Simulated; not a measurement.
## Single-point calculation of FeSe$_{2}$

System: FeSe$_{2}$ (Pnnm, 6 atoms in the cell).
Method: DFT LDA, scalar-relativistic, plane waves, PAW, no spin polarisation.

The structure derives from an entry of the Crystallography Open Database. It belongs to a series of runs on one base structure; here: band edges sought over the zone.

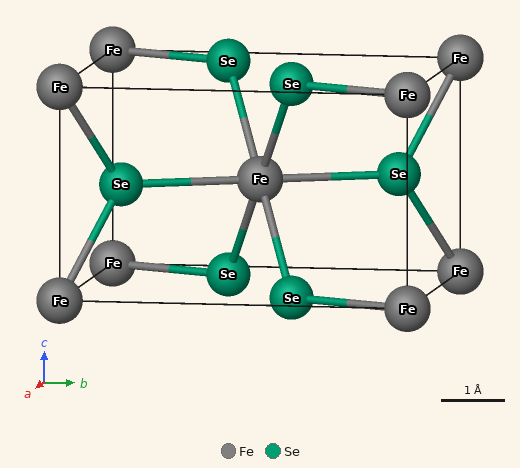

*The structure as given in the input (ball-and-stick view of the cell of the calculation, seen slightly off an axis). An atom can appear more than once, as a periodic image.*

Near neighbours in the periodic cell (some may lie outside the picture): Fe has 6 Se at 2.31 Å; Se has 3 Fe at 2.31 Å and 1 Se at 2.55 Å.

Input:
```yaml
crystal:
  lattice:
    - [4.7244881336, 0.0, 0.0]
    - [0.0, 5.6549665077, 0.0]
    - [0.0, 0.0, 3.4467473559]
  atoms:
    - { symbol: Fe, position: [0.0, 0.0, 0.0] }
    - { symbol: Fe, position: [0.5, 0.5, 0.5] }
    - { symbol: Se, position: [0.2171584034, 0.3661360666, 0.0] }
    - { symbol: Se, position: [0.7828415966, 0.6338639334, 0.0] }
    - { symbol: Se, position: [0.7171584034, 0.1338639334, 0.5] }
    - { symbol: Se, position: [0.2828415966, 0.8661360666, 0.5] }
basis:
  ecutwfc: 420
kpoints:
  mp_grid: { grid: [8, 6, 10] }
  band_path: { path: [VBM, CBM], npoints: 2 }
hamiltonian:
  xc: lda
scf:
  occupations: { method: gaussian, width: 0.02 }
output:
  forces: true
  stress: true
  eigenvalues: true
checkpoint:
  read: start.run
  write: ck
  compress: false
  write_wavefunctions: false
  write_every: 100000
```

Run as:
```bash
dft run input.yaml --threads 1 --pin off --max-ram 2560MiB --backend cpu --events-out ev --progress --plain --runs-dir out
```

What the program printed:
```
Engine: dft, aarch64-unknown-linux-gnu
Pseudopotentials: kind: paw
Pseudopotential: Fe, paw, valence charge 16, recommended cutoff 420 eV (normal), Fe.paw
Pseudopotential: Se, paw, valence charge 16, recommended cutoff 420 eV (normal), Se.paw
Functional definition: SPW92
  exchange = slater_x
  correlation = pw_c
Crystal: 6 atoms, lattice volume = 92.086 Å³
Basis set: ecut = 420 eV, 1795 PW (Γ)
Bands: 58, of which v1, the nominal top of the filled ones, is band 48 counted from 1 (47 counted from 0)
Symmetry: 8 space group operations
Space group: Pnnm (ITA 58), of the structure as read, at distance tolerance 4.5e-5 Å
k-points: 120 of 480
Non-local potential: Fe, projectors of the file, l = 0: 3, l = 1: 2, l = 2: 3, l = 3: 1
Non-local potential: Se, projectors of the file, l = 0: 2, l = 1: 2, l = 2: 3, l = 3: 1
PAW form: soft (Blöchl's): semilocal exchange-correlation on the pseudo side does not see the compensation charge
PAW frozen core: Fe, regenerated for the run's functional, and the local potential with it (the file was generated under x = pbe(κ = 0.804, μ = 0.2195149727645171), c = pbe(β = 0.06672455060314922))
PAW frozen core: Se, regenerated for the run's functional, and the local potential with it (the file was generated under x = pbe(κ = 0.804, μ = 0.2195149727645171), c = pbe(β = 0.06672455060314922))
PAW one-centre angular grid: Fe, 590 points (default); XC on 64 Gauss nodes
PAW one-centre angular grid: Se, 590 points (default); XC on 64 Gauss nodes
Initial density: read from a saved state, or passed on in memory by an earlier SCF of this step, an earlier step, the calling program or the single point that the run made first
Initial wavefunctions: pseudopotential atomic-orbital guess
Functional: x = slater, c = lda
iter 1 solved again at ethr=7.40e-8 eV; its pass at ethr=3.10e-3 eV (dr2=7.10e-5 eV) is discarded
SCF iter   1: F=—  HF=-30376.078654 eV  |F-HF|=—  |Δ(HF+E_count)|=         —  Δρ=3.70e-7  dr2=8.51e-11  ethr=7.40e-8  ⟨swp⟩=3.1  Hψ=43719  notcnv=0
eigensolver tolerance schedule: the retry pair's looser diagonalisation over-reported the residual by 834701.58 of it (diagonalisation noise at an unbounded share of the residual, at the tolerance the schedule requests for it); recorded, not acted on — ethr = c·dr2/N_el stays at c = 1.0e-1
preconditioner: auto → Resta (q_TF=auto, 2.747 Å⁻¹)  ε∞=8.0  [insulator: Δε(μ)=0.187 eV  Ē_g=9.271 eV  σ=0.020 eV  W_gap=1.00  n_scr=34 (ndim 8)  ℏωp=24.5 eV  f_vac=0.004  D(μ)=0.00/eV (n_scr^D=0)  ε∞_Penn≈8.0]
iter 2 did not close the SCF: its close was put off for the readings that it lacked (scf_convergence_deferred on its scf_iter line)
SCF iter   2: F=-30376.078654 eV  HF=-30376.078654 eV  |F-HF|=1.46e-11  |Δ(HF+E_count)|=   2.22e-9  Δρ=1.77e-7  dr2=1.51e-11  ethr=1.00e-12  ⟨swp⟩=3.6  Hψ=19230  notcnv=0
iter 3 did not close the SCF: its close was put off for the readings that it lacked (scf_convergence_deferred on its scf_iter line)
SCF iter   3: F=-30376.078654 eV  HF=-30376.078654 eV  |F-HF|=7.28e-12  |Δ(HF+E_count)|=    0.00e0  Δρ=1.14e-7  dr2=6.47e-12  ethr=1.00e-12  ⟨swp⟩=1.0  Hψ=6960  notcnv=0
iter 4 did not close the SCF: its close was put off for the readings that it lacked (scf_convergence_deferred on its scf_iter line)
SCF iter   4: F=-30376.078654 eV  HF=-30376.078654 eV  |F-HF|=1.09e-11  |Δ(HF+E_count)|=  3.64e-12  Δρ=7.68e-8  dr2=3.29e-12  ethr=1.00e-12  ⟨swp⟩=1.0  Hψ=6960  notcnv=0
iter 5 did not close the SCF: its close was put off for the readings that it lacked (scf_convergence_deferred on its scf_iter line)
SCF iter   5: F=-30376.078654 eV  HF=-30376.078654 eV  |F-HF|=7.28e-12  |Δ(HF+E_count)|=  3.64e-12  Δρ=5.19e-8  dr2=1.64e-12  ethr=1.00e-12  ⟨swp⟩=1.0  Hψ=6960  notcnv=0
SCF iter   6: F=-30376.078654 eV  HF=-30376.078654 eV  |F-HF|=3.64e-12  |Δ(HF+E_count)|=    0.00e0  Δρ=4.39e-8  dr2=1.20e-12  ethr=1.00e-12  ⟨swp⟩=1.0  Hψ=14400  notcnv=0
SCF 1 converged in 6 iterations: F = -30376.078654 eV  dr2 = 1.20e-12
  greatest PAW one-centre occupation: 1.002 electrons in one spin orbital (limit 2), on the Fe atom at site 1 (counted from 0), in its partial waves of l = 1
NSCF: frozen V_eff on 64 k-points
NSCF: frozen V_eff on 64 k-points
NSCF: frozen V_eff on 64 k-points
NSCF: frozen V_eff on 64 k-points
NSCF: frozen V_eff on 35 k-points
NSCF: frozen V_eff on 21 k-points
NSCF: frozen V_eff on 44 k-points
NSCF: frozen V_eff on 18 k-points
NSCF: frozen V_eff on 32 k-points
NSCF: frozen V_eff on 27 k-points
NSCF: frozen V_eff on 21 k-points
NSCF: frozen V_eff on 27 k-points
NSCF: frozen V_eff on 21 k-points
NSCF: frozen V_eff on 16 k-points
NSCF: frozen V_eff on 4 k-points
NSCF: frozen V_eff on 8 k-points
NSCF: frozen V_eff on 2 k-points
NSCF: frozen V_eff on 3 k-points
SCF converged after 6 iterations
Free energy (F): -30376.078654 eV
Harris-Foulkes:  -30376.078654 eV  (|F-HF|=3.64e-12)
Internal energy: -30376.078654 eV  (E = F + TS)
E sigma→0 (E₀):  -30376.078654 eV
Fermi energy:    15.049058 eV
--- Per-component energies (eV) ---
  E_band       = -1712.174118
  E_kinetic    = 1201.693039
  E_local      = -12942.451941  (includes V_loc(G=0)·N_el)
  E_nonlocal   = -1912.121044
  E_hartree    = 6198.396623
  E_xc         = -657.693473
  E_vxc        = -709.155996  (∫ρ·V_xc dr)
  E_paw        = -9921.058022  (= ΣΔE_a)
  E_vpaw       = 253.069555  (= ΣTr[D̂ρ^β])
  E_aug_tail   = -0.000876  (compensation charges beyond the density's cutoff)
  E_ewald      = -12352.515481
  E_core_change = 9.672520  (= ΣΔE_core)
  E_smearing   = -0.000000  (= −TS)
  E_closure    = 0.000000  (closes the sum)
  Σ components = -30376.078654   (vs F -30376.078654, Δ=0.00e0)
--- Forces (eV/Å), atoms counted from 1 ---
  atom   1  Fe    -0.00000000     0.00000000     0.00000000
  atom   2  Fe    -0.00000000     0.00000000     0.00000000
  atom   3  Se    -0.00028592     0.00044927     0.00000000
  atom   4  Se     0.00028592    -0.00044927     0.00000000
  atom   5  Se    -0.00028592    -0.00044927     0.00000000
  atom   6  Se     0.00028592     0.00044927     0.00000000
  max |Σ_I F_I| component: 1.08e-19 eV/Å
--- Stress (GPa, compression-positive) ---
       -0.002427       0.000000       0.000000
        0.000000      -0.005520       0.000000
        0.000000       0.000000       4.710453
  P = ⅓ Tr σ = 1.5675 GPa (15.675 kbar)
--- Band table (eV; the first three rows and the last of 120) ---
  k-point 0: bands = ["-71.1233", "-71.1232", "-37.7240", "-37.7226", "-37.6358", "-37.6352", "-37.5410", "-37.5393", "-33.9184", "-33.9170", "-33.8807", "-33.8789", "-33.8788", "-33.8759", "-33.8718", "-33.8697", "-33.8581", "-33.8535", "-33.8472", "-33.8455", "-33.7765", "-33.7757", "-33.7743", "-33.7737", "-33.7699", "-33.7695", "-33.7675", "-33.7672", "-1.9386", "0.6481", "1.5324", "2.1830", "7.1563", "8.4344", "9.6972", "9.8441", "11.1302", "11.2266", "11.2748", "11.3006", "11.4009", "13.2500", "13.5746", "13.7190", "13.7968", "13.8128", "14.2555", "14.2572", "15.6881", "16.0073", "17.4458", "17.8011", "18.1578", "18.3509", "19.8833", "19.9634", "21.9070", "22.3458"]
  k-point 1: bands = ["-71.1232", "-71.1232", "-37.7239", "-37.7226", "-37.6358", "-37.6353", "-37.5416", "-37.5400", "-33.9182", "-33.9169", "-33.8806", "-33.8790", "-33.8788", "-33.8761", "-33.8716", "-33.8696", "-33.8582", "-33.8538", "-33.8471", "-33.8454", "-33.7761", "-33.7755", "-33.7741", "-33.7735", "-33.7704", "-33.7700", "-33.7673", "-33.7671", "-1.8455", "0.6615", "1.5787", "2.2018", "7.2708", "8.4720", "9.7175", "9.7472", "10.6650", "11.0027", "11.2508", "11.4723", "11.4808", "12.9987", "13.3670", "13.5020", "13.7120", "13.7257", "14.3652", "14.5801", "15.7428", "16.0113", "17.2281", "17.6224", "17.7708", "18.1693", "20.3562", "20.3619", "21.5540", "22.7883"]
  k-point 2: bands = ["-71.1231", "-71.1231", "-37.7237", "-37.7226", "-37.6358", "-37.6354", "-37.5432", "-37.5418", "-33.9177", "-33.9167", "-33.8806", "-33.8790", "-33.8789", "-33.8766", "-33.8713", "-33.8695", "-33.8582", "-33.8546", "-33.8467", "-33.8453", "-33.7750", "-33.7748", "-33.7736", "-33.7732", "-33.7719", "-33.7715", "-33.7670", "-33.7669", "-1.5741", "0.6716", "1.7080", "2.2480", "7.6045", "8.4824", "9.4796", "9.8558", "9.8765", "10.7826", "11.0462", "11.4163", "11.8711", "11.9281", "13.0604", "13.4619", "13.6271", "13.7163", "14.5194", "14.7014", "15.8694", "15.9992", "16.3649", "17.3142", "17.5961", "17.6365", "20.5027", "21.1909", "21.7251", "23.2382"]
  k-point 119: bands = ["-71.1228", "-71.1228", "-37.7228", "-37.7228", "-37.6359", "-37.6359", "-37.5469", "-37.5469", "-33.9163", "-33.9163", "-33.8807", "-33.8807", "-33.8788", "-33.8788", "-33.8687", "-33.8687", "-33.8564", "-33.8564", "-33.8467", "-33.8467", "-33.7766", "-33.7766", "-33.7710", "-33.7710", "-33.7710", "-33.7710", "-33.7678", "-33.7678", "0.4851", "0.4851", "1.5442", "1.5442", "7.6719", "7.6719", "7.6784", "7.6784", "11.0318", "11.0318", "11.5221", "11.5221", "12.3434", "12.3434", "13.1223", "13.1223", "14.1052", "14.1052", "14.2540", "14.2540", "15.8134", "15.8134", "16.6217", "16.6217", "17.0764", "17.0764", "21.1138", "21.1138", "21.2049", "21.2049"]
```

Summary:

```json
{"quantity": "outcome", "value": "converged"}
{"quantity": "space group (tolerance 0.01 Å)", "value": "Pnnm (58)"}
{"quantity": "electrons treated", "value": "96"}
{"quantity": "free energy", "value": "−30376.0787 eV"}
{"quantity": "Fermi energy", "value": "15.049 eV"}
{"quantity": "gap on the k-point mesh", "value": "0.19 eV"}
{"quantity": "gap on the band path", "value": "0.18 eV"}
{"quantity": "pressure", "value": "1.57 GPa"}
{"quantity": "largest force (length of the vector)", "value": "0.001 eV/Å"}
{"quantity": "hardware", "value": "1 thread of Arm Neoverse V1, 24 GiB of memory available, shared host"}
{"quantity": "wall time", "value": "1.7 min"}
{"quantity": "peak memory", "value": "0.65 GiB"}
```

Remarks:

The run has no spin polarisation, so a magnetic state may lie lower.
